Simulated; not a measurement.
# AlNH (quartet): wave-function methods side by side at distance Al1–N2 = 5.166 Å, 6-31G, part 2 of 2

Gaussian basis; 6-31G, core rule «outside noble gas», up to 6 orbitals frozen. Earlier steps stand in the parts before.

## Step 11: CASSCF and MRCISD+Q, 5 electrons in 5 orbitals

Input file in.yaml:

```yaml
crystal:
  periodic: [false, false, false]
  atoms:
    - {symbol: Al, position_ang: [0.000000, 0.040068, 3.566744]}
    - {symbol: N, position_ang: [0.000000, 0.453465, -1.582689]}
    - {symbol: H, position_ang: [0.000000, -0.493533, -1.984056]}
basis:
  gaussian: {orbitals: 6-31G}
magnetization: {spin_polarized: false, initial_magnetization: 3}
correlation: {method: fic_mrcisd_q, electrons: outside_noble_gas, active_space: {window: {electrons: 5, orbitals: 5}}}
```

The run is started by

```console
$ dft run in.yaml --threads 1 --pin off --events-out ev --progress --plain --max-ram 2560MiB --backend cpu
```

The log of the run, shortened:

```text
Functional definition: HF
  name "HF"
  cite "Fock, Z. Phys. 61, 126 (1930) doi:10.1007/BF01340294"
  parent pbe
[...]
302 factors; integrals over basis functions are off by at most 3.6e-4 eV
[...]
mean field -8076.15467077 eV, -296.7932099364 hartree, gradient 3.2e-6 eV, S^2 3.750000; 10 other end points of the search recorded, 0 dependent functions left out
reference -8076.15467077 eV, -296.7932099364 hartree; 12, 9 occupied and 12, 15 virtual orbitals, 302 factors
state -8076.81402071 eV, -296.8174405997 hartree
contracted CI cycle   1: correlation 0.00000000 eV, 0.0000000000 hartree, residual 1.03e1 eV
contracted CI cycle   2: correlation -1.92581686 eV, -0.0707724643 hartree, residual 2.31e0 eV
contracted CI cycle   3: correlation -2.02729248 eV, -0.0745016243 hartree, residual 5.19e-1 eV
[...]
state -8076.50083000 eV, -296.8059310535 hartree
contracted CI cycle   1: correlation 0.00000000 eV, 0.0000000000 hartree, residual 1.19e1 eV
contracted CI cycle   2: correlation -2.22134323 eV, -0.0816328581 hartree, residual 1.96e0 eV
contracted CI cycle   3: correlation -2.32414625 eV, -0.0854107992 hartree, residual 5.21e-1 eV
contracted CI cycle   4: correlation -2.33146787 eV, -0.0856798638 hartree, residual 1.71e-1 eV
contracted CI cycle   5: correlation -2.33217219 eV, -0.0857057471 hartree, residual 5.02e-2 eV
contracted CI cycle   6: correlation -2.33222968 eV, -0.0857078600 hartree, residual 1.21e-2 eV
contracted CI cycle   7: correlation -2.33223298 eV, -0.0857079813 hartree, residual 3.31e-3 eV
contracted CI cycle   8: correlation -2.33223325 eV, -0.0857079912 hartree, residual 1.16e-3 eV
state -8076.50083000 eV, -296.8059310535 hartree; corrected -8078.96037052 eV, -296.8963175007 hartree
state -8076.81402071 eV, -296.8174405997 hartree; corrected -8078.97464114 eV, -296.8968419361 hartree
Total energy: -8078.97464114 eV, -296.8968419361 hartree
```

It took 1.5 s on 1 thread of AMD EPYC 7R13, shared host.

From the report: 17 determinants; active occupations 1.97, 1.00, 1.00, 1.00, 0.03.

## Step 12: CASSCF and NEVPT2, 5 electrons in 5 orbitals

Changes to in.yaml since step 11:

```diff
@@ -9,2 +9,2 @@
 magnetization: {spin_polarized: false, initial_magnetization: 3}
-correlation: {method: fic_mrcisd_q, electrons: outside_noble_gas, active_space: {window: {electrons: 5, orbitals: 5}}}
+correlation: {method: sc_nevpt2, electrons: outside_noble_gas, active_space: {window: {electrons: 5, orbitals: 5}}}
```

The command is unchanged.

The log of the run, shortened:

```text
Functional definition: HF
  name "HF"
  cite "Fock, Z. Phys. 61, 126 (1930) doi:10.1007/BF01340294"
  parent pbe
[...]
302 factors; integrals over basis functions are off by at most 3.6e-4 eV
[...]
mean field -8076.15467077 eV, -296.7932099364 hartree, gradient 3.2e-6 eV, S^2 3.750000; 10 other end points of the search recorded, 0 dependent functions left out
reference -8076.15467077 eV, -296.7932099364 hartree; 12, 9 occupied and 12, 15 virtual orbitals, 302 factors
state -8076.81402071 eV, -296.8174405997 hartree
state -8076.81402071 eV, -296.8174405997 hartree; corrected -8078.34350073 eV, -296.8736479540 hartree
state -8076.50083000 eV, -296.8059310535 hartree
state -8076.50083000 eV, -296.8059310535 hartree; corrected -8078.30348031 eV, -296.8721772308 hartree
state -8076.81402071 eV, -296.8174405997 hartree; corrected -8078.34350073 eV, -296.8736479540 hartree
Total energy: -8078.34350073 eV, -296.8736479540 hartree
```

It took 0.85 s on 1 thread of AMD EPYC 7R13, shared host.

From the report: 17 determinants; active occupations 1.97, 1.00, 1.00, 1.00, 0.03.

## Step 13: CASSCF and MRCISD+Q, 9 electrons in 9 orbitals

Changes to in.yaml since step 12:

```diff
@@ -9,2 +9,2 @@
 magnetization: {spin_polarized: false, initial_magnetization: 3}
-correlation: {method: sc_nevpt2, electrons: outside_noble_gas, active_space: {window: {electrons: 5, orbitals: 5}}}
+correlation: {method: fic_mrcisd_q, electrons: outside_noble_gas, active_space: {window: {electrons: 9, orbitals: 9}, shells: [{species: Al, l: s, shell: 3}, {species: Al, l: p, shell: 3}, {species: H, l: s, shell: 1}, {species: "N", l: s, shell: 2}, {species: "N", l: p, shell: 2}]}}
```

Launched as before.

The log of the run, shortened:

```text
Functional definition: HF
  name "HF"
  cite "Fock, Z. Phys. 61, 126 (1930) doi:10.1007/BF01340294"
  parent pbe
[...]
478 factors; integrals over basis functions are off by at most 4.6e-8 eV
[...]
mean field -8076.15465711 eV, -296.7932094346 hartree, gradient 8.6e-7 eV, S^2 3.750000; 10 other end points of the search recorded, 0 dependent functions left out
reference -8076.15465711 eV, -296.7932094346 hartree; 12, 9 occupied and 12, 15 virtual orbitals, 478 factors
state -8077.52602074 eV, -296.8436061185 hartree
contracted CI cycle   1: correlation 0.00000000 eV, 0.0000000000 hartree, residual 9.61e0 eV
contracted CI cycle   2: correlation -1.32065436 eV, -0.0485331525 hartree, residual 2.05e0 eV
contracted CI cycle   3: correlation -1.38533326 eV, -0.0509100584 hartree, residual 3.99e-1 eV
contracted CI cycle   4: correlation -1.38836991 eV, -0.0510216531 hartree, residual 8.91e-2 eV
contracted CI cycle   5: correlation -1.38851174 eV, -0.0510268652 hartree, residual 1.69e-2 eV
contracted CI cycle   6: correlation -1.38851632 eV, -0.0510270335 hartree, residual 3.46e-3 eV
contracted CI cycle   7: correlation -1.38851652 eV, -0.0510270409 hartree, residual 1.01e-3 eV
state -8077.52602074 eV, -296.8436061185 hartree; corrected -8078.94973757 eV, -296.8959267468 hartree
Total energy: -8078.94973757 eV, -296.8959267468 hartree
Checks for a lower state left out: starts, orbital_swaps
```

It took 3.1 s on 1 thread of AMD EPYC 7R13, shared host; peak memory 0.35 GiB.

From the report: 3,528 determinants; active occupations 2.00, 1.97, 1.91, 1.00, 1.00, 1.00, 0.04, 0.04, 0.03.

## Step 14: CASSCF and NEVPT2, 9 electrons in 9 orbitals

Input file in.yaml:

```yaml
crystal:
  periodic: [false, false, false]
  atoms:
    - {symbol: Al, position_ang: [0.000000, 0.040068, 3.566744]}
    - {symbol: N, position_ang: [0.000000, 0.453465, -1.582689]}
    - {symbol: H, position_ang: [0.000000, -0.493533, -1.984056]}
basis:
  gaussian: {orbitals: 6-31G}
magnetization: {spin_polarized: false, initial_magnetization: 3}
correlation: {method: sc_nevpt2, electrons: outside_noble_gas, active_space: {window: {electrons: 9, orbitals: 9}, shells: [{species: Al, l: s, shell: 3}, {species: Al, l: p, shell: 3}, {species: H, l: s, shell: 1}, {species: "N", l: s, shell: 2}, {species: "N", l: p, shell: 2}]}}
```

Same command.

The log of the run, shortened:

```text
Functional definition: HF
  name "HF"
  cite "Fock, Z. Phys. 61, 126 (1930) doi:10.1007/BF01340294"
  parent pbe
[...]
478 factors; integrals over basis functions are off by at most 4.6e-8 eV
[...]
mean field -8076.15465711 eV, -296.7932094346 hartree, gradient 8.6e-7 eV, S^2 3.750000; 10 other end points of the search recorded, 0 dependent functions left out
reference -8076.15465711 eV, -296.7932094346 hartree; 12, 9 occupied and 12, 15 virtual orbitals, 478 factors
state -8077.52602074 eV, -296.8436061185 hartree
state -8077.52602074 eV, -296.8436061185 hartree; corrected -8078.57775529 eV, -296.8822566502 hartree
Total energy: -8078.57775529 eV, -296.8822566502 hartree
Checks for a lower state left out: starts, orbital_swaps
```

Run time: 1.8 s. Hardware: 1 thread of AMD EPYC 7R13, shared host.

From the report: 3,528 determinants; active occupations 2.00, 1.97, 1.91, 1.00, 1.00, 1.00, 0.04, 0.04, 0.03.

## Step 15: Full CI

Input file in.yaml:

```yaml
crystal:
  periodic: [false, false, false]
  atoms:
    - {symbol: Al, position_ang: [0.000000, 0.040068, 3.566744]}
    - {symbol: N, position_ang: [0.000000, 0.453465, -1.582689]}
    - {symbol: H, position_ang: [0.000000, -0.493533, -1.984056]}
basis:
  gaussian: {orbitals: 6-31G}
magnetization: {spin_polarized: false, initial_magnetization: 3}
correlation: {method: fci, electrons: outside_noble_gas}
```

The run is started by

```console
$ dft run in.yaml --threads 2 --pin off --events-out ev --progress --plain --max-ram 15360MiB --backend cuda --devices 0, --max-vram 18GiB
```

The log of the run, shortened:

```text
Functional definition: HF
  name "HF"
  cite "Fock, Z. Phys. 61, 126 (1930) doi:10.1007/BF01340294"
  parent pbe
[...]
478 factors; integrals over basis functions are off by at most 4.6e-8 eV
[...]
mean field -8076.15465711 eV, -296.7932094346 hartree, gradient 8.6e-7 eV, S^2 3.750000; 10 other end points of the search recorded, 0 dependent functions left out
[...]
determinant -8076.15465711 eV, -296.7932094346 hartree, with singles and doubles -8078.93144694 eV, -296.8952545785 hartree
determinant -8076.14638879 eV, -296.7929055795 hartree, with singles and doubles -8078.92334069 eV, -296.8949566793 hartree
determinant -8076.15465711 eV, -296.7932094346 hartree, with singles and doubles -8078.93171974 eV, -296.8952646040 hartree
determinant -8076.14638879 eV, -296.7929055795 hartree, with singles and doubles -8078.92360639 eV, -296.8949664437 hartree
6 core orbitals not correlated: weight in the atoms' cores, before any rotation towards them, 1.000 or more for the frozen orbitals, at most 0.000 for the correlated occupied ones
reference -8076.15465711 eV, -296.7932094346 hartree; 6, 3 occupied and 12, 15 virtual orbitals, 478 factors
state -8078.95354409 eV, -296.8960666340 hartree
Total energy: -8078.95354409 eV, -296.8960666340 hartree
```

It took 16 s on 1 × H100 (card shared with other runs) with 2 threads of AMD EPYC 7R13, shared host; peak host memory 0.82 GiB.

From the report: 7,588,672 determinants, symmetry A''.

## Step 16: How many determinants matter

Natural occupations of the FCI state about the gap (report; correlated orbitals 1 to 10): 1.984, 1.966, 1.906, 0.998, 0.994, 0.994, 0.042, 0.041, 0.032, 0.012. The count of effectively unpaired electrons, Σ n²(2 − n)², is 3.06; a single determinant of this spin has 3.

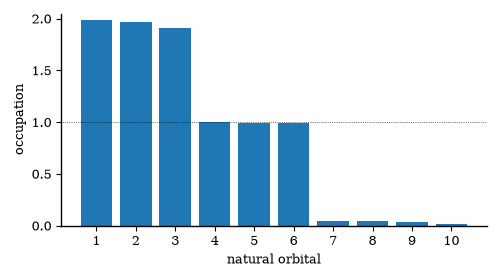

Natural occupations of the FCI state.

## Step 17: All levels against the top one

The yardstick is full CI for this spin, exact in this basis with these frozen cores. Rows without a time come out of other runs: HF, MP2 and CCSD of CCSD(T), CCSDT of CCSDT(Q), CASSCF and MRCISD of the multireference runs. The times of RCCSD(T), UCCSD(T) include forces.

Differences are taken before rounding.

```tsv
method	energy from the lowest RHF (kJ/mol)	from FCI (kJ/mol)	time
RHF	0.0	+270.1	
UHF	-12.0	+258.0	
RMP2	-199.8	+70.3	
UMP2	-202.7	+67.3	
CISD	-254.4	+15.6	0.73 s
RCCSD	-268.0	+2.1	
UCCSD	-268.1	+2.0	
RCCSD(T)	-269.4	+0.7	3.2 s
UCCSD(T)	-269.5	+0.6	2.5 s
BCCD(T)	-269.4	+0.7	1.4 s
RCCSDT	-269.8	+0.3	
UCCSDT	-269.9	+0.2	
RCCSDT(Q)	-270.0	0.0	3.5 s
UCCSDT(Q)	-270.1	-0.1	7.5 s
RCCSDTQ	-270.1	0.0	39 s (GPU)
UCCSDTQ	-270.2	-0.1	31 s (GPU)
CASSCF pair	-63.6	+206.4	
NEVPT2 pair	-211.2	+58.9	0.85 s
MRCISD pair	-259.7	+10.3	
MRCISD+Q pair	-272.1	-2.0	1.5 s
CASSCF valence	-132.3	+137.7	
NEVPT2 valence	-233.8	+36.3	1.8 s
MRCISD valence	-266.3	+3.8	
MRCISD+Q valence	-269.7	+0.4	3.1 s
FCI	-270.1	0	16 s (GPU)
```

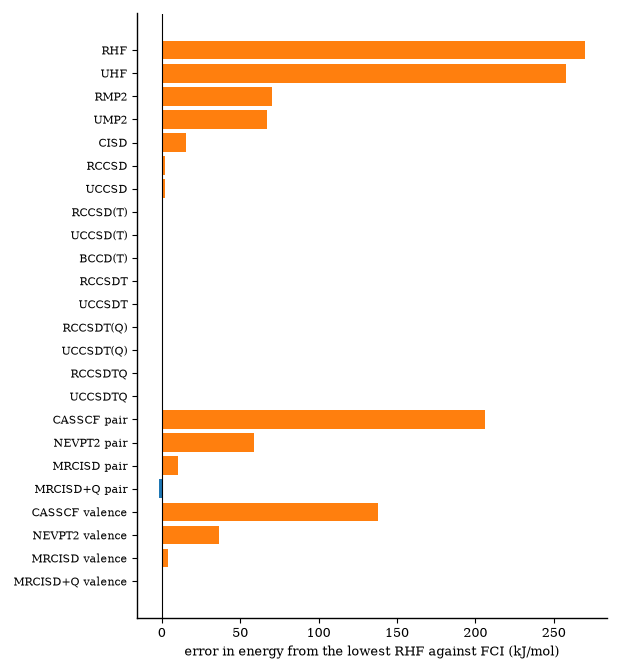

Deviations from FCI, method by method.

Some runs used a GPU and others CPU threads alone; cost is compared among the CPU runs only.

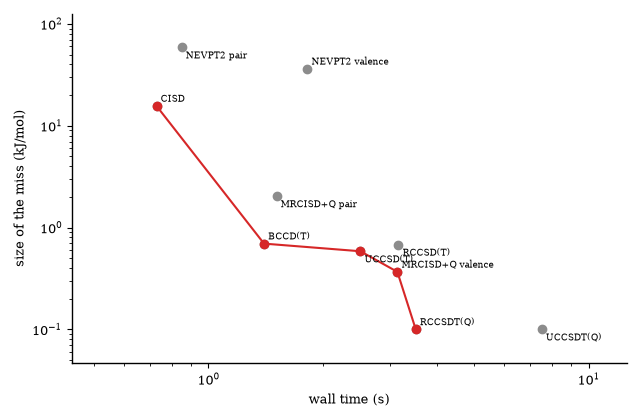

Miss against cost. Red marks the levels that no quicker level drawn beats. Misses under 0.1 kJ/mol are drawn at that value. Times are from a shared host.

## Step 18: Outcome

This closing draws on all 2 parts.

```
                         quantity                                                                                                                                               value
         FCI below the RHF energy                                                                                                                                          -2.7989 eV
                    RMP2 from FCI                                                                                                                                        +70.3 kJ/mol
                    UMP2 from FCI                                                                                                                                        +67.3 kJ/mol
                   RCCSD from FCI                                                                                                                                         +2.1 kJ/mol
                RCCSD(T) from FCI                                                                                                                                         +0.7 kJ/mol
                UCCSD(T) from FCI                                                                                                                                         +0.6 kJ/mol
               RCCSDT(Q) from FCI                                                                                                                                          0.0 kJ/mol
               UCCSDT(Q) from FCI                                                                                                                                         -0.1 kJ/mol
             NEVPT2 pair from FCI                                                                                                                                        +58.9 kJ/mol
           MRCISD+Q pair from FCI                                                                                                                                         -2.0 kJ/mol
          NEVPT2 valence from FCI                                                                                                                                        +36.3 kJ/mol
levels within 1 kcal/mol (43 meV)  RCCSD, UCCSD, RCCSD(T), UCCSD(T), BCCD(T), RCCSDT, UCCSDT, RCCSDT(Q), UCCSDT(Q), RCCSDTQ, UCCSDTQ, MRCISD+Q pair, MRCISD valence, MRCISD+Q valence
                    T1 diagnostic                                                                                                                                               0.015
   effectively unpaired electrons                                                                                                                                                3.06
```

**Reading.** RCCSD(T) misses by +0.7 kJ/mol, 0.3 % of the correlation energy. MRCISD+Q pair falls below full CI: the +Q correction isn't variational, and the cores differ from full CI's. One determinant dominates. Of the multireference levels listed MRCISD+Q valence comes nearest in total energy (+0.4 kJ/mol), which doesn't show that its space is the better one. These misses are within one basis, not against nature; the frozen cores of restricted and unrestricted runs differ, which can shift their rows.

RCCSDT(Q) reaches 0.0 kJ/mol from the reference in 3.5 s; the quickest level in the cost chart, CISD, takes 0.73 s and misses by 15.6 kJ/mol.
